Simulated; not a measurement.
# TiRh: from a guess to a relaxed structure, part 2 of 2

The task: take a trial cell of TiRh to zero force and stress.

DFT PBE, scalar-relativistic, plane waves, PAW.

**5. Relaxation on the finer mesh**

The end of the coarse run is made exact in the group found at a tolerance of 0.06 Å and reduced to its primitive cell.

input.yaml reads:

```yaml
crystal:
  lattice:
    - [2.9481458898, 0.0, 0.0]
    - [0.0, 2.9481458898, 0.0]
    - [0.0, 0.0, 3.4486574316]
  atoms:
    - { symbol: Ti, position: [0.0, 0.0, 0.0] }
    - { symbol: Rh, position: [0.5, 0.5, 0.5] }
basis:
  ecutwfc: 420
kpoints:
  mp_grid: { grid: [18, 18, 16] }
hamiltonian:
  xc: pbe
scf:
  occupations: { method: gaussian, width: 0.1 }
output:
  forces: true
  stress: true
  eigenvalues: true
  write_density: true
  write_potential: true
  elf: true
  volumetric_format: npy
relax:
  adjacent_minimum: "off"
  f_tol: 0.01
  max_steps: 80
  cell: { stress_tol: 0.05 }
```

Command:

```bash
> dft run input.yaml --threads 1 --pin off --max-ram 2560MiB --backend cpu --events-out ev --progress --plain --runs-dir out
```

The program printed, shortened:

```text
Warning: RAYON_NUM_THREADS=1 ignored (pool sized by the plan → 1); use --threads N
[...]
Pseudopotentials: kind: paw
Pseudopotential: Ti, paw, valence charge 12, recommended cutoff 420 eV (normal), Ti.paw
Pseudopotential: Rh, paw, valence charge 17, recommended cutoff 420 eV (normal), Rh.paw
Functional definition: PBE
[...]
Crystal: 2 atoms, lattice volume = 29.974 Å³
Basis set: ecut = 420 eV, 575 PW (Γ), exchange–correlation on 40×40×48 points (8 copies of the dense FFT grid, shifted against one another)
Bands: 19, of which v1, the nominal top of the filled ones, is band 15 counted from 1 (14 counted from 0)
Symmetry: 16 space group operations
Space group: P4/mmm (ITA 123), of the structure as read, at distance tolerance 3.1e-5 Å
k-points: 495 of 5184
[...]
SCF iter   1: F=—  HF=-8904.041056 eV  |F-HF|=—  |Δ(HF+E_count)|=         —  Δρ=4.68e-3  dr2=3.30e-3  ethr=1.77e-3  ⟨swp⟩=4.2  Hψ=36471  notcnv=0
[...]
--- Stress (GPa, compression-positive) ---
        0.006188       0.000000       0.000000
        0.000000       0.006188       0.000000
        0.000000       0.000000       0.023586
  P = ⅓ Tr σ = 0.0120 GPa (0.120 kbar)
--- Band table (eV; the first three rows and the last of 495) ---
  k-point 0: bands = ["-60.4296", "-39.0325", "-28.3091", "-28.2628", "-28.2628", "-15.2371", "-15.1178", "-15.1178", "11.0186", "13.2369", "13.4024", "15.9862", "15.9862", "16.8008", "18.5854", "19.6603", "20.9268", "21.0404", "21.0404"]
[...]
--- Relaxed structure (3 steps of the walk, 3 accepted, 1 SCFs on fresh bases) ---
  F+E_penalty+E_count = -8904.04231889 eV   max|allowed force component| = 1.607e-29 eV/Å   (the final SCF, on the basis selected at the relaxed cell)
  cell:  # Å, volume = 29.9682 Å³
    - [2.960140470840899, 1.8278481933011686e-34, 0.0]
    - [1.8278481933011686e-34, 2.960140470840899, 0.0]
    - [0.0, 0.0, 3.420082279313987]
  atoms:
    - { symbol: Ti, position: [1.2248778658545431e-35, -2.041463109757572e-36, 0.0] }
    - { symbol: Rh, position: [0.5, 0.5, 0.5] }
```

Wall time 2.2 min (1 thread of Intel Xeon at 2.50GHz (Skylake/Cascade Lake), shared host); peak memory 0.57 GiB.

The steps of the relaxation:

| step | E - E(step 1) (eV/cell) | largest force component (eV/Å) | pressure (GPa) | volume (Å³) |
| --- | --- | --- | --- | --- |
| 1 | 0.0000 | 0.0000 | -0.07 | 29.97 |
| 2 | -0.0010 | 0.0000 | -0.02 | 29.97 |
| 3 | -0.0011 | 0.0000 | 0.01 | 29.97 |
| 4 | -0.0011 | 0.0000 | 0.01 | 29.97 |

Step 1 is the start. Step 4 repeats the geometry before it on a plane-wave basis chosen anew for that cell, so its energy need not be comparable with the rows above.

|  | before | after | change |
| --- | --- | --- | --- |
| a (Å) | 2.948 | 2.960 | +0.4 % |
| b (Å) | 2.948 | 2.960 | +0.4 % |
| c (Å) | 3.449 | 3.420 | -0.8 % |
| volume (Å³/atom) | 14.99 | 14.98 | 0.0 % |
| shortest distance (Å) | 2.705 | 2.703 | -0.1 % |
| space group (0.01 Å) | P4/mmm | P4/mmm | same |

The run keeps the 16 symmetry operations of the start, so it could not have lowered the symmetry.

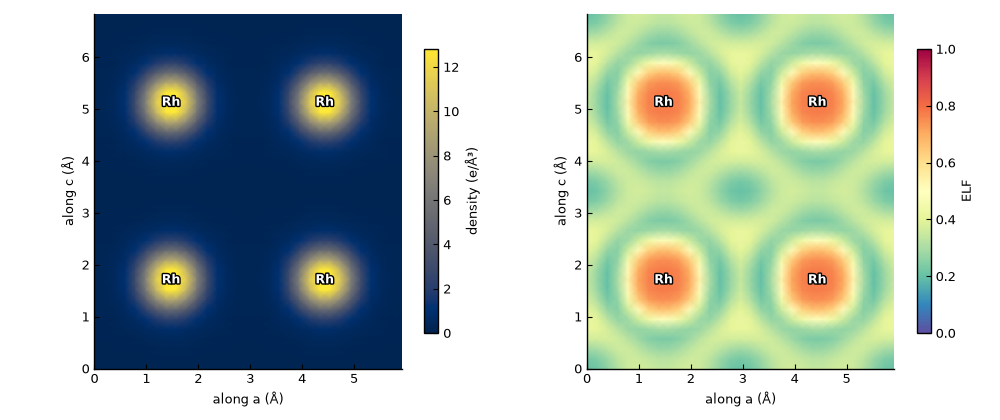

Density (left) and ELF (right) in a lattice plane of the grid's cell (edges 2.96 and 3.42 Å, at 0.500 of the third edge), which holds Rh. Only atoms in the plane are labelled; the density scale stops at 12.81 e/Å³. Both are smooth fields of the valence electrons: close to the nuclei they are not physical.

**6. Changed: xc_grid 3, dispersion d3bjatm**

Edit input.yaml of step 5 so:

```diff
@@ -10,2 +10,3 @@
   ecutwfc: 420
+  xc_grid: 3
 kpoints:
@@ -14,2 +15,3 @@
   xc: pbe
+  dispersion: d3bjatm
 scf:
@@ -18,8 +20,4 @@
   forces: true
+  eigenvalues: true
   stress: true
-  eigenvalues: true
-  write_density: true
-  write_potential: true
-  elf: true
-  volumetric_format: npy
 relax:
```

Command:

```bash
> dft run input.yaml --threads 1 --pin off --max-ram 2560MiB --backend cpu --events-out ev --progress --plain --runs-dir out
```

The program printed, shortened:

```text
Warning: RAYON_NUM_THREADS=1 ignored (pool sized by the plan → 1); use --threads N
[...]
[... 4 set-up lines as earlier in the session ...]
[...]
Crystal: 2 atoms, lattice volume = 29.974 Å³
Basis set: ecut = 420 eV, 575 PW (Γ), exchange–correlation on 60×60×72 points (27 copies of the dense FFT grid, shifted against one another)
Bands: 19, of which v1, the nominal top of the filled ones, is band 15 counted from 1 (14 counted from 0)
[... 2 set-up lines as earlier in the session ...]
k-points: 495 of 5184
[...]
SCF iter   1: F=—  HF=-8905.162251 eV  |F-HF|=—  |Δ(HF+E_count)|=         —  Δρ=4.68e-3  dr2=3.31e-3  ethr=1.77e-3  ⟨swp⟩=4.2  Hψ=36468  notcnv=0
[...]
--- Stress (GPa, compression-positive) ---
       -0.001061       0.000000       0.000000
        0.000000      -0.001061       0.000000
        0.000000       0.000000      -0.001416
  P = ⅓ Tr σ = -0.0012 GPa (-0.012 kbar)
--- Band table (eV; the first three rows and the last of 495) ---
  k-point 0: bands = ["-59.8670", "-38.3509", "-27.7534", "-27.6961", "-27.6961", "-14.5593", "-14.4280", "-14.4280", "11.5227", "13.6629", "13.8383", "16.5321", "16.5321", "17.3918", "19.2094", "20.3423", "21.6604", "21.7819", "21.7819"]
[...]
--- Relaxed structure (4 steps of the walk, 4 accepted, 1 SCFs on fresh bases) ---
  F+E_penalty+E_count = -8905.17787775 eV   max|allowed force component| = 9.466e-30 eV/Å   (the final SCF, on the basis selected at the relaxed cell)
  cell:  # Å, volume = 29.1418 Å³
    - [2.930916816264222, 1.096708915980701e-33, 0.0]
    - [1.096708915980701e-33, 2.930916816264222, 0.0]
    - [0.0, 0.0, 3.392419521108225]
  atoms:
    - { symbol: Ti, position: [-3.189786108996206e-38, -5.063785448031477e-37, 0.0] }
    - { symbol: Rh, position: [0.5, 0.5, 0.5] }
```

Wall time 2.7 min (1 thread of Intel Xeon at 2.50GHz (Skylake/Cascade Lake), shared host); peak memory 0.58 GiB.

```
    run     ending                                     energy change  pressure (GPa)  gap (eV)  force (eV/Å)  cycles     time
 step 5  converged                                                 0             0.0      0.00          0.00       -  2.2 min
variant  converged  -567.8 meV/atom (offset of the dispersion model)             0.0      0.00          0.00       -  2.7 min
```

Changing the numerical grids and dispersion term moves the energy by -567.8 meV/atom, and the final volume goes from 29.97 to 29.14 Å³.

**7. Results**

This closing draws on all 2 parts. Changes of volume or cell count from the first structure of part 1.

| quantity | value |
| --- | --- |
| symmetry at the end (tolerance 0.05 Å) | space group P4/mmm (No. 123) |
| conventional cell | a = 2.960 Å, b = 2.960 Å, c = 3.420 Å, α = 90.00°, β = 90.00°, γ = 90.00° |
| volume | 14.98 Å³/atom |
| energy over the elements | -0.74 eV/atom |
| gap on the mesh | none (metal) |

**Reading.** The symmetry goes from space group Cmmm (No. 65) to space group P4/mmm (No. 123), and the volume per atom grows by 17.8 % from the first guess. A negative formation energy is needed for stability but isn't enough; other structures and compounds were not set against it here. No finished test with a distortion of lower symmetry is shown, so the end may be a saddle point. Other magnetic orders were not searched.
